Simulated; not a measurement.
**Charge state 0 of Hf_Sr in SrO (Fm-3m)**

Aim: the structure, spin and electronic states of Hf_Sr in SrO (Fm-3m) with charge 0. The model is a cell of 54 host atoms with 1 Sr taken out and 1 Hf put in.

Program: an electronic-structure code. Level of theory: plane-wave PAW DFT, r2SCAN; relaxation and single points of a defect supercell. Results are calculated unless marked as measured.

## (1) Set-up

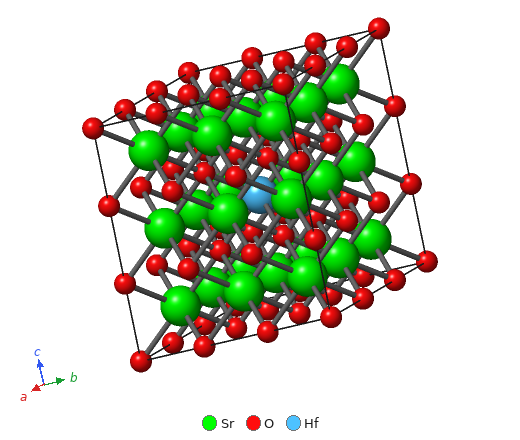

The cell as given, slightly off an axis (strontium green, oxygen red, hafnium blue). Bonds to atoms that aren't drawn are left out. Some periodic images of atoms are drawn too.

The cell holds 54 atoms: 26 Sr, 27 O and 1 Hf. Cell: a = 10.947 Å, b = 10.947 Å, c = 10.947 Å, α = 60.0°, β = 60.0°, γ = 60.0°. It derives from SrO (space group Fm-3m). Nearest the centre at fractional (0.500, 0.500, 0.500): Hf27 at 0.00 Å, O30 at 2.58 Å, O36 at 2.58 Å, O52 at 2.58 Å, O48 at 2.58 Å, O46 at 2.58 Å, O34 at 2.58 Å, Sr11 at 3.65 Å.

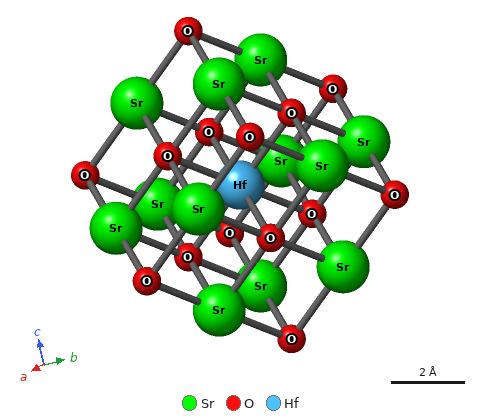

The atoms within 5 Å of the centre.

Coordinates:

```xyz
54
Lattice="0.0000 7.7404 7.7404 7.7404 0.0000 7.7404 7.7404 7.7404 0.0000" Properties=species:S:1:pos:R:3 pbc="T T T"
Sr    2.5801    2.5801    2.5801
O     0.0000    0.0000    0.0000
Sr    5.1603    5.1603    2.5801
O     2.5801    2.5801    0.0000
Sr    7.7404    7.7404    2.5801
O     5.1603    5.1603    0.0000
Sr    5.1603    2.5801    5.1603
O     2.5801    0.0000    2.5801
Sr    7.7404    5.1603    5.1603
O     5.1603    2.5801    2.5801
Sr   10.3205    7.7404    5.1603
O     7.7404    5.1603    2.5801
Sr    7.7404    2.5801    7.7404
O     5.1603    0.0000    5.1603
Sr   10.3205    5.1603    7.7404
O     7.7404    2.5801    5.1603
Sr   12.9007    7.7404    7.7404
O    10.3205    5.1603    5.1603
Sr    2.5801    5.1603    5.1603
O     0.0000    2.5801    2.5801
Sr    5.1603    7.7404    5.1603
O     2.5801    5.1603    2.5801
Sr    7.7404   10.3205    5.1603
O     5.1603    7.7404    2.5801
Sr    5.1603    5.1603    7.7404
O     2.5801    2.5801    5.1603
Hf    7.7404    7.7404    7.7404
O     5.1603    5.1603    5.1603
Sr   10.3205   10.3205    7.7404
O     7.7404    7.7404    5.1603
Sr    7.7404    5.1603   10.3205
O     5.1603    2.5801    7.7404
Sr   10.3205    7.7404   10.3205
O     7.7404    5.1603    7.7404
Sr   12.9007   10.3205   10.3205
O    10.3205    7.7404    7.7404
Sr    2.5801    7.7404    7.7404
O     0.0000    5.1603    5.1603
Sr    5.1603   10.3205    7.7404
O     2.5801    7.7404    5.1603
Sr    7.7404   12.9007    7.7404
O     5.1603   10.3205    5.1603
Sr    5.1603    7.7404   10.3205
O     2.5801    5.1603    7.7404
Sr    7.7404   10.3205   10.3205
O     5.1603    7.7404    7.7404
Sr   10.3205   12.9007   10.3205
O     7.7404   10.3205    7.7404
Sr    7.7404    7.7404   12.9007
O     5.1603    5.1603   10.3205
Sr   10.3205   10.3205   12.9007
O     7.7404    7.7404   10.3205
Sr   12.9007   12.9007   12.9007
O    10.3205   10.3205   10.3205
```

The host's dielectric constants go in as inputs: 3.86 for the electrons alone, 21.43 with the ions, computed on the host (DFPT, PBEsol, on the r2SCAN cell), and a cell off the functional's own equilibrium shifts the ionic part.

The cell's shortest repeat is 10.9 Å.

## (2) Relaxation, r2SCAN

Each atom starts 0.05 Å or so off its site in a random direction: a symmetric start keeps its symmetry, and would miss off-centre moves and Jahn–Teller distortions. Forces are taken at one point at (¼, ¼, ¼).

Input file q0.relax/input.yaml:

```yaml
crystal:
  lattice:
    - [0.0, 2.58013597, 2.58013597]
    - [2.58013597, 0.0, 2.58013597]
    - [2.58013597, 2.58013597, 0.0]
  atoms:
    - { symbol: Sr, position: [0.5, 0.5, 0.5] }
    - { symbol: O, position: [0.0, 0.0, 0.0] }
  supercell: [3, 3, 3]
  defects: [{ substitution: { at: 26, symbol: Hf } }]
basis:
  ecutwfc: 500
  xc_grid: 2
hamiltonian:
  xc: r2scan
  pseudopotentials: { kind: paw, paw: { folder: soft_1 } }
kpoints:
  mp_grid: { grid: [1, 1, 1], shift: [0.25, 0.25, 0.25] }
scf:
  occupations: { method: fixed }
  max_iter: 100
output:
  forces: true
  charged_corrections: { epsilon: 3.86, static_epsilon: 21.43 }
relax:
  f_tol: 0.02
  max_steps: 80
  random_displacement: { amplitude: 0.05, seed: 6689 }
checkpoint:
  write: "../q0.relax.run"
  compress: false
  write_wavefunctions: true
  write_every: 100000
```

Started as:

```
> dft run input.yaml --threads 4 --pin off --max-ram 15073MiB --backend cpu --events-out ev --progress --plain --runs-dir out
```

Numbers of over 12 decimals in the logs are rounded to 6 here.

The program printed:

```text
[... repeated set-up lines and file paths are left out, and long positions are rounded to six places ...]
Engine: dft, x86_64-unknown-linux-gnu
Pseudopotentials: kind: paw
Pseudopotential: Sr, paw, valence charge 10, recommended cutoff 500 eV (meta_gga), soft_1/Sr.paw
Pseudopotential: O, paw, valence charge 6, recommended cutoff 500 eV (meta_gga), soft_1/O.paw
Pseudopotential: Hf, paw, valence charge 26, recommended cutoff 500 eV (meta_gga), soft_1/Hf.paw
Functional definition: r2SCAN
  parameter k0 = 0.174
  parameter k1 = 0.065
  parameter a1 = 4.9479
  exchange = r2scan_x(k0 = k0, k1 = k1, a1 = a1)
  correlation = r2scan_c
Crystal: 54 atoms, lattice volume = 927.516 Å³
Basis set: ecut = 500 eV, 23505 PW (Γ), exchange–correlation on 160×160×160 points (8 copies of the dense FFT grid, shifted against one another)
Bands: 278, of which v1, the nominal top of the filled ones, is band 224 counted from 1 (223 counted from 0)
Symmetry: 1 space group operations
k-points: 1
Non-local potential: Sr, projectors of the file, l = 0: 3, l = 1: 2, l = 2: 2
Non-local potential: O, projectors of the file, l = 0: 2, l = 1: 2, l = 2: 1
Non-local potential: Hf, projectors of the file, l = 0: 3, l = 1: 2, l = 2: 2, l = 3: 3
PAW form: soft (Blöchl's): semilocal exchange-correlation on the pseudo side does not see the compensation charge
PAW frozen core: Sr, regenerated for the run's functional (the file was generated under x = pbe(κ = 0.804, μ = 0.219515), c = pbe(β = 0.066725))
PAW frozen core: O, regenerated for the run's functional (the file was generated under x = pbe(κ = 0.804, μ = 0.219515), c = pbe(β = 0.066725))
PAW frozen core: Hf, regenerated for the run's functional (the file was generated under x = pbe(κ = 0.804, μ = 0.219515), c = pbe(β = 0.066725))
PAW one-centre angular grid: Sr, 302 points (default); XC on 160 Gauss nodes
PAW one-centre angular grid: O, 302 points (default); XC on 160 Gauss nodes
PAW one-centre angular grid: Hf, 974 points (default); XC on 224 Gauss nodes
Initial density: superposition of atomic densities (chi_scale 0.1, normalization cell, long waves kept (reshape's long-wave potential 0.09 eV rms))
Initial wavefunctions: pseudopotential atomic-orbital guess
Functional: x = r2scan, c = r2scan; τ floored in thin density (d = 2e-4 eV/Å³)
SCF iter   1: F=—  HF=-123606.897375 eV  |F-HF|=—  |Δ(HF+E_count)|=         —  Δρ=8.07e-2  dr2=4.88e1  dr2_τ=2.01e0  ethr=3.10e-3  ⟨swp⟩=7.0  Hψ=985  notcnv=0  defer=52
preconditioner: auto → Resta (q_TF=auto, 2.417 Å⁻¹)  ε∞=3.4  [insulator: Δε(μ)=0.027 eV  Ē_g=15.654 eV  n_scr=228 (ndim 8)  ℏωp=24.0 eV  f_vac=0.000  ε∞_Penn≈3.4]
SCF iter   2: F=—  HF=-123604.501511 eV  |F-HF|=—  |Δ(HF+E_count)|=    2.40e0  Δρ=3.26e-2  dr2=1.30e1  dr2_τ=1.85e0  ethr=3.10e-3  ⟨swp⟩=5.0  Hψ=607  notcnv=0  defer=50
SCF iter   3: F=—  HF=-123603.651288 eV  |F-HF|=—  |Δ(HF+E_count)|=   8.50e-1  Δρ=1.71e-2  dr2=3.03e0  dr2_τ=1.48e-1  ethr=2.90e-3  ⟨swp⟩=5.0  Hψ=396  notcnv=0  defer=52
SCF iter   4: F=—  HF=-123604.754108 eV  |F-HF|=—  |Δ(HF+E_count)|=    1.10e0  Δρ=1.18e-2  dr2=1.70e0  dr2_τ=1.72e-1  ethr=6.76e-4  ⟨swp⟩=6.0  Hψ=538  notcnv=0  defer=52
SCF iter   5: F=—  HF=-123604.529509 eV  |F-HF|=—  |Δ(HF+E_count)|=   2.25e-1  Δρ=4.66e-3  dr2=1.82e-1  dr2_τ=1.51e-2  ethr=3.80e-4  ⟨swp⟩=6.0  Hψ=466  notcnv=0  defer=52
SCF iter   6: F=—  HF=-123604.541088 eV  |F-HF|=—  |Δ(HF+E_count)|=   1.16e-2  Δρ=1.96e-3  dr2=3.92e-2  dr2_τ=4.62e-3  ethr=4.07e-5  ⟨swp⟩=3.0  Hψ=526  notcnv=0  defer=52
SCF iter   7: F=—  HF=-123604.540422 eV  |F-HF|=—  |Δ(HF+E_count)|=   6.66e-4  Δρ=1.80e-3  dr2=2.71e-2  dr2_τ=1.70e-3  ethr=8.75e-6  ⟨swp⟩=5.0  Hψ=464  notcnv=0  defer=52
SCF iter   8: F=—  HF=-123604.540915 eV  |F-HF|=—  |Δ(HF+E_count)|=   4.92e-4  Δρ=1.22e-3  dr2=1.28e-2  dr2_τ=4.88e-4  ethr=6.06e-6  ⟨swp⟩=2.0  Hψ=456  notcnv=0  defer=52
SCF iter   9: F=—  HF=-123604.541362 eV  |F-HF|=—  |Δ(HF+E_count)|=   4.47e-4  Δρ=1.11e-3  dr2=1.02e-2  dr2_τ=4.71e-4  ethr=2.87e-6  ⟨swp⟩=3.0  Hψ=458  notcnv=0  defer=52
SCF iter  10: F=—  HF=-123604.541584 eV  |F-HF|=—  |Δ(HF+E_count)|=   2.22e-4  Δρ=9.39e-4  dr2=7.21e-3  dr2_τ=3.62e-4  ethr=2.28e-6  ⟨swp⟩=2.0  Hψ=456  notcnv=0  defer=52
SCF iter  11: F=—  HF=-123604.543369 eV  |F-HF|=—  |Δ(HF+E_count)|=   1.78e-3  Δρ=6.80e-4  dr2=3.66e-3  dr2_τ=1.92e-4  ethr=1.61e-6  ⟨swp⟩=2.0  Hψ=504  notcnv=0  defer=52
SCF iter  12: F=—  HF=-123604.543447 eV  |F-HF|=—  |Δ(HF+E_count)|=   7.79e-5  Δρ=3.57e-4  dr2=9.87e-4  dr2_τ=5.52e-5  ethr=8.18e-7  ⟨swp⟩=3.0  Hψ=457  notcnv=0  defer=52
SCF iter  13: F=—  HF=-123604.543485 eV  |F-HF|=—  |Δ(HF+E_count)|=   3.90e-5  Δρ=1.68e-4  dr2=2.19e-4  dr2_τ=1.23e-5  ethr=2.20e-7  ⟨swp⟩=3.0  Hψ=457  notcnv=0  defer=52
SCF iter  14: F=—  HF=-123604.543492 eV  |F-HF|=—  |Δ(HF+E_count)|=   6.61e-6  Δρ=4.06e-5  dr2=1.20e-5  dr2_τ=7.36e-7  ethr=4.89e-8  ⟨swp⟩=3.0  Hψ=455  notcnv=0  defer=52
SCF iter  15: F=—  HF=-123604.543494 eV  |F-HF|=—  |Δ(HF+E_count)|=   2.37e-6  Δρ=5.35e-5  dr2=2.16e-5  dr2_τ=1.33e-6  ethr=2.23e-9  ⟨swp⟩=7.0  Hψ=1011  notcnv=0
SCF iter  16: F=-123604.543493 eV  HF=-123604.543495 eV  |F-HF|=1.37e-6  |Δ(HF+E_count)|=   3.35e-7  Δρ=2.37e-5  dr2=4.66e-6  dr2_τ=2.71e-7  ethr=2.23e-9  ⟨swp⟩=4.0  Hψ=1044  notcnv=0
SCF 1 converged in 16 iterations: F = -123604.543493 eV  dr2 = 4.66e-6
  greatest PAW one-centre occupation: 0.999 electrons in one spin orbital (limit 2), on the Hf atom at site 26 (counted from 0), in its partial waves of l = 3
relax step   1: F+E_penalty+E_count = -123604.54349341 eV  Δ(F+E_penalty+E_count) = +0.000e0 eV  max|allowed force component| = 1.786e0 eV/Å  Δτ_max = 0.0000 Å  (16 SCF iters, dr2 threshold 1.00e-5 eV, accepted)
[... the SCF cycles and remarks between the steps are left out from here to the last step ...]
relax step   2: F+E_penalty+E_count = -123606.05007885 eV  Δ(F+E_penalty+E_count) = -1.507e0 eV  max|allowed force component| = 1.439e0 eV/Å  Δτ_max = 0.1972 Å  (7 SCF iters, dr2 threshold 1.00e-4 eV, accepted)
relax step   3: F+E_penalty+E_count = -123606.90246711 eV  Δ(F+E_penalty+E_count) = -8.524e-1 eV  max|allowed force component| = 7.101e-1 eV/Å  Δτ_max = 0.1951 Å  (7 SCF iters, dr2 threshold 1.00e-4 eV, accepted)
relax step   4: F+E_penalty+E_count = -123606.97463215 eV  Δ(F+E_penalty+E_count) = -7.217e-2 eV  max|allowed force component| = 2.429e0 eV/Å  Δτ_max = 0.1944 Å  (7 SCF iters, dr2 threshold 1.00e-4 eV, accepted)
relax step   5: F+E_penalty+E_count = -123607.32018158 eV  Δ(F+E_penalty+E_count) = -3.455e-1 eV  max|allowed force component| = 3.168e-1 eV/Å  Δτ_max = 0.1882 Å  (6 SCF iters, dr2 threshold 1.00e-4 eV, accepted)
relax step   6: F+E_penalty+E_count = -123607.19908858 eV  Δ(F+E_penalty+E_count) = +1.211e-1 eV  max|allowed force component| = 4.846e-1 eV/Å  Δτ_max = 0.1069 Å  (7 SCF iters, dr2 threshold 6.27e-6 eV, rejected (line search))
relax step   7: F+E_penalty+E_count = -123607.34699140 eV  Δ(F+E_penalty+E_count) = -2.681e-2 eV  max|allowed force component| = 1.036e-1 eV/Å  Δτ_max = 0.0395 Å  (8 SCF iters, accepted)
relax step   8: F+E_penalty+E_count = -123607.29111343 eV  Δ(F+E_penalty+E_count) = +5.588e-2 eV  max|allowed force component| = 3.153e-1 eV/Å  Δτ_max = 0.0524 Å  (8 SCF iters, dr2 threshold 6.71e-7 eV, rejected (line search))
relax step   9: F+E_penalty+E_count = -123607.35419256 eV  Δ(F+E_penalty+E_count) = -7.201e-3 eV  max|allowed force component| = 4.002e-2 eV/Å  Δτ_max = 0.0104 Å  (9 SCF iters, accepted)
relax step  10: F+E_penalty+E_count = -123607.32329440 eV  Δ(F+E_penalty+E_count) = +3.090e-2 eV  max|allowed force component| = 1.580e-1 eV/Å  Δτ_max = 0.0500 Å  (9 SCF iters, rejected (line search))
relax step  11: F+E_penalty+E_count = -123607.35682799 eV  Δ(F+E_penalty+E_count) = -2.635e-3 eV  max|allowed force component| = 2.201e-2 eV/Å  Δτ_max = 0.0068 Å  (8 SCF iters, accepted)
relax step  12: F+E_penalty+E_count = -123607.34936104 eV  Δ(F+E_penalty+E_count) = +7.467e-3 eV  max|allowed force component| = 1.020e-1 eV/Å  Δτ_max = 0.0245 Å  (9 SCF iters, rejected (line search))
relax step  13: F+E_penalty+E_count = -123607.35937929 eV  Δ(F+E_penalty+E_count) = -2.551e-3 eV  max|allowed force component| = 2.306e-2 eV/Å  Δτ_max = 0.0065 Å  (8 SCF iters, accepted)
relax step  14: F+E_penalty+E_count = -123607.36089269 eV  Δ(F+E_penalty+E_count) = -1.513e-3 eV  max|allowed force component| = 3.355e-2 eV/Å  Δτ_max = 0.0121 Å  (8 SCF iters, accepted)
relax step  15: F+E_penalty+E_count = -123607.36173631 eV  Δ(F+E_penalty+E_count) = -8.436e-4 eV  max|allowed force component| = 1.851e-2 eV/Å  Δτ_max = 0.0031 Å  (5 SCF iters, dr2 threshold 1.13e-6 eV, accepted)
iter 1 solved again at ethr=5.51e-11 eV; its pass at ethr=3.10e-3 eV (dr2=2.47e-7 eV) is discarded
SCF iter   1: F=—  HF=-123607.361736 eV  |F-HF|=—  |Δ(HF+E_count)|=         —  Δρ=4.43e-6  dr2=2.48e-7  dr2_τ=3.62e-8  ethr=5.51e-11  ⟨swp⟩=1.0  Hψ=685  notcnv=0  defer=51
SCF iter   2: F=-123607.361736 eV  HF=-123607.361736 eV  |F-HF|=4.80e-9  |Δ(HF+E_count)|=   1.87e-8  Δρ=2.65e-6  dr2=9.05e-8  dr2_τ=3.27e-9  ethr=2.23e-11  ⟨swp⟩=3.0  Hψ=973  notcnv=0
SCF 16 converged in 2 iterations: F = -123607.361736 eV  dr2 = 9.05e-8
relax step  16: F+E_penalty+E_count = -123607.36173636 eV  Δ(F+E_penalty+E_count) = -4.737e-8 eV  max|allowed force component| = 1.854e-2 eV/Å  Δτ_max = 0.0000 Å  (2 SCF iters, accepted)
NSCF: frozen V_eff on 1 k-points
the band table was solved once a step of the walk had ended and its energy, with any forces and stress, was formed, with the checks that follow a solve (1454 applications of the Hamiltonian). They found nothing against the state; [...]
iter 1 solved again at ethr=2.01e-11 eV; its pass at ethr=3.10e-3 eV (dr2=8.99e-8 eV) is discarded
SCF iter   1: F=—  HF=-123607.361736 eV  |F-HF|=—  |Δ(HF+E_count)|=         —  Δρ=2.65e-6  dr2=9.04e-8  dr2_τ=3.28e-9  ethr=2.01e-11  ⟨swp⟩=2.0  Hψ=802  notcnv=0
SCF iter   2: F=-123607.361736 eV  HF=-123607.361736 eV  |F-HF|=4.21e-9  |Δ(HF+E_count)|=   8.86e-9  Δρ=1.65e-6  dr2=3.73e-8  dr2_τ=1.11e-9  ethr=2.01e-11  ⟨swp⟩=4.0  Hψ=730  notcnv=0
SCF 17 converged in 2 iterations: F = -123607.361736 eV  dr2 = 3.73e-8
NSCF: frozen V_eff on 1 k-points
the band table was solved once a step of the walk had ended and its energy, with any forces and stress, was formed, with the checks that follow a solve (986 applications of the Hamiltonian). They found nothing against the state; [...]
SCF converged after 2 iterations
Free energy (F): -123607.361736 eV
Harris-Foulkes:  -123607.361736 eV  (|F-HF|=4.21e-9)
Internal energy: -123607.361736 eV  (E = F + TS)
E sigma→0 (E₀):  -123607.361736 eV
Fermi energy:    11.780646 eV
--- Per-component energies (eV) ---
  E_band       = -2054.659033
  E_kinetic    = 11111.468567
  E_local      = -33754.688347  (includes V_loc(G=0)·N_el)
  E_nonlocal   = 7493.333993
  E_hartree    = 11304.027439
  E_xc         = -6508.542087
  E_vxc        = -7547.189757  (∫ρ·V_xc dr)
  E_paw        = -82668.510818  (= ΣΔE_a)
  E_vpaw       = -2396.829021  (= ΣTr[D̂ρ^β])
  E_aug_tail   = 0.007441  (compensation charges beyond the density's cutoff)
  E_vtau       = 431.183310  (kinetic-family band-sum trace: ∫τ·v_τ [+ j·A + Jᵃ·Aᵃ] dr)
  E_ewald      = -30580.120127
  E_core_change = -4.337797  (= ΣΔE_core)
  E_smearing   = -0.000000  (= −TS)
  E_closure    = 0.000000  (closes the sum)
  Σ components = -123607.361736   (vs F -123607.361736, Δ=0.00e0)
--- Forces (eV/Å), atoms counted from 1 ---
  atom   1  Sr    -0.00320663     0.00051902     0.00616427
  atom   2  O     -0.00013564    -0.00054312    -0.00164343
  [... 6 atoms left out ...]
  atom   9  Sr     0.01151590     0.00312462     0.00283181
  [... 1 atom left out ...]
  atom  11  Sr    -0.00130088    -0.01112125     0.00044368
  [... 3 atoms left out ...]
  atom  15  Sr    -0.00764406     0.00402359    -0.00471760
  [... 11 atoms left out ...]
  atom  27  Hf     0.00270446     0.00361393     0.00189632
  [... 2 atoms left out ...]
  atom  30  O     -0.00286730     0.00966151    -0.00810968
  [... 3 atoms left out ...]
  atom  34  O     -0.00485562     0.00798956     0.00664982
  [... 1 atom left out ...]
  atom  36  O     -0.01252617     0.00340263    -0.00020885
  [... 9 atoms left out ...]
  atom  46  O      0.00962827    -0.00568495    -0.00031660
  [... 1 atom left out ...]
  atom  48  O      0.00674101    -0.01854085    -0.01007037
  [... 3 atoms left out ...]
  atom  52  O      0.00057244    -0.00650094     0.00921527
  [... 2 atoms left out ...]
  max |Σ_I F_I| component: 5.80e-3 eV/Å
--- Band table (eV) ---
  k-point 0: bands = ["-54.1900", "-25.8932", "-25.8546", "-25.8382", [... 270 left out ...] "15.4992", "15.5625", "15.6902", "15.8799"]
--- Relaxed structure (16 steps of the walk, 12 accepted, 0 SCFs on fresh bases) ---
  F+E_penalty+E_count = -123607.36173636 eV   max|allowed force component| = 1.854e-2 eV/Å
  atoms:
    - { symbol: Sr, position: [0.166818, 0.165550, 0.167434] }
    - { symbol: O, position: [-0.000191, -0.001028, 0.000173] }
    [... 6 atoms left out ...]
    - { symbol: Sr, position: [0.167308, 0.500301, 0.499319] }
    [... 1 atom left out ...]
    - { symbol: Sr, position: [0.167779, 0.498328, 0.832936] }
    [... 3 atoms left out ...]
    - { symbol: Sr, position: [0.167494, 0.831314, 0.500209] }
    [... 11 atoms left out ...]
    - { symbol: Hf, position: [0.499827, 0.498697, 0.500320] }
    [... 2 atoms left out ...]
    - { symbol: O, position: [0.358736, 0.359304, 0.640095] }
    [... 3 atoms left out ...]
    - { symbol: O, position: [0.359654, 0.638930, 0.359482] }
    [... 1 atom left out ...]
    - { symbol: O, position: [0.359234, 0.639021, 0.641606] }
    [... 9 atoms left out ...]
    - { symbol: O, position: [0.640523, 0.357080, 0.360362] }
    [... 1 atom left out ...]
    - { symbol: O, position: [0.641675, 0.358236, 0.640115] }
    [... 3 atoms left out ...]
    - { symbol: O, position: [0.639528, 0.639398, 0.360633] }
    [... 2 atoms left out ...]
```

It took 4.9 min on 4 threads of Intel Xeon 6975P-C (Granite Rapids), shared host; peak memory 2.5 GiB; 15 min of CPU time.

The steps of the relaxation:

```csv
step,energy less that of the first step (eV),largest force component (eV/Å)
1,0.0000,1.7857
2,-1.5066,1.4389
3,-2.3590,0.7101
4,-2.4311,2.4289
5,-2.7767,0.3168
6,-2.6556,0.4846
7,-2.8035,0.1036
8,-2.7476,0.3153
9,-2.8107,0.0400
10,-2.7798,0.1580
11,-2.8133,0.0220
12,-2.8059,0.1020
13,-2.8159,0.0231
14,-2.8174,0.0336
15,-2.8182,0.0185
16,-2.8182,0.0185
```

Relaxation steps 6, 8, 10, 12 were tried and not accepted.

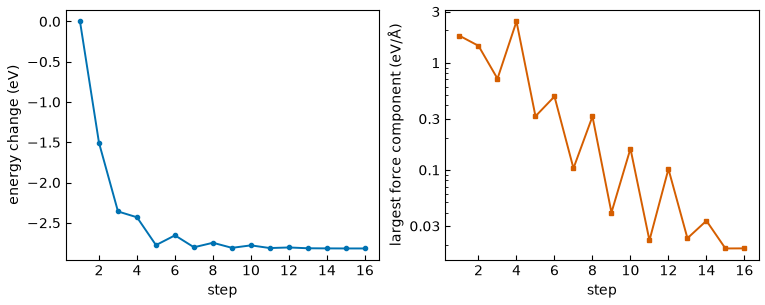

Energy and largest force along the relaxation.

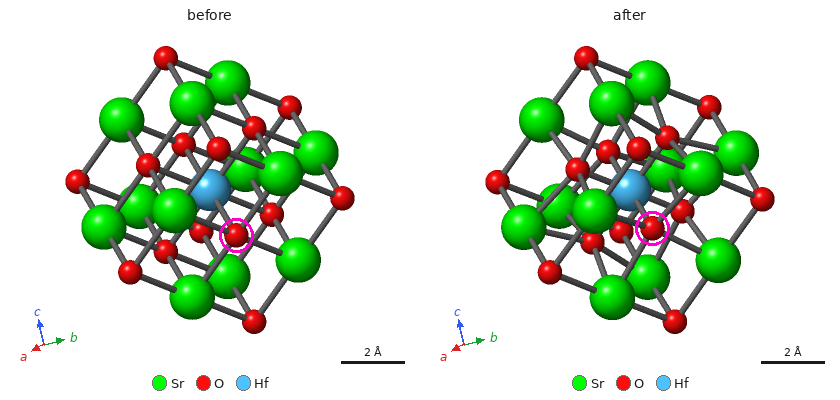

Before and after: the atoms that start within 5 Å of the centre. O52, which moves most, is ringed if it is among them.

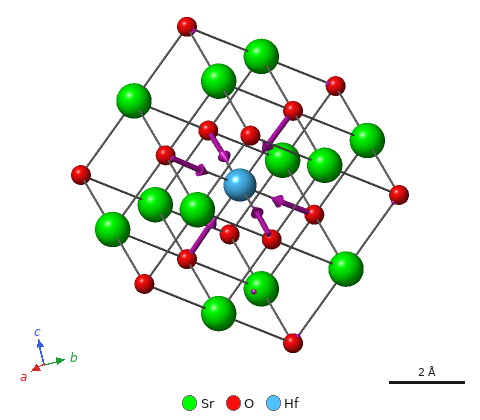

Displacements in the relaxation from the typed sites near the centre, exaggerated, the mean shift taken out; the longest in the cell stands for 0.41 Å.

The atoms that moved most (Å, from the sites as typed, ahead of the random displacement, the mean shift of all atoms taken out):

```csv
atom,dx,dy,dz,length
O52,0.008,0.000,-0.410,0.410
O30,0.003,-0.010,0.409,0.409
O34,-0.005,0.405,0.000,0.405
O36,-0.401,0.005,-0.003,0.401
O46,0.400,0.006,-0.008,0.400
O48,-0.005,-0.400,0.010,0.400
Sr49,-0.001,0.013,0.034,0.036
Sr5,-0.010,-0.004,-0.032,0.034
```

The largest force component ends at 0.0185 eV/Å, within the tolerance of 0.02 eV/Å. The energy fell by 2.82 eV, counted from the randomly displaced start.

Neighbours of Hf27 at the end:

```csv
atom,distance (Å)
O52,2.170
O30,2.171
O34,2.175
O46,2.180
O36,2.180
O48,2.180
Sr9,3.637
Sr25,3.637
Sr45,3.637
Sr33,3.637
Sr31,3.637
Sr29,3.637
Sr21,3.637
Sr11,3.638
Sr39,3.638
Sr23,3.638
```

(Part 1 of 2 ends here.)

[Logs are printed without paths, hosts, clocks, repeated set-up lines and the standing remarks that a program may print on its own settings, such as how far it seeks lower states.]

[Hosts, paths, dates, database ids (printed as entryN), source tags and the programs' standing remarks are cut or masked in the printed files.]

[A defect's name tells the site on which it was built; relaxed atoms can leave that site.]

[For some hosts the program warned that the k-mesh of the response run may be too coarse for force constants and the static dielectric constant; such warnings are not shown here.]
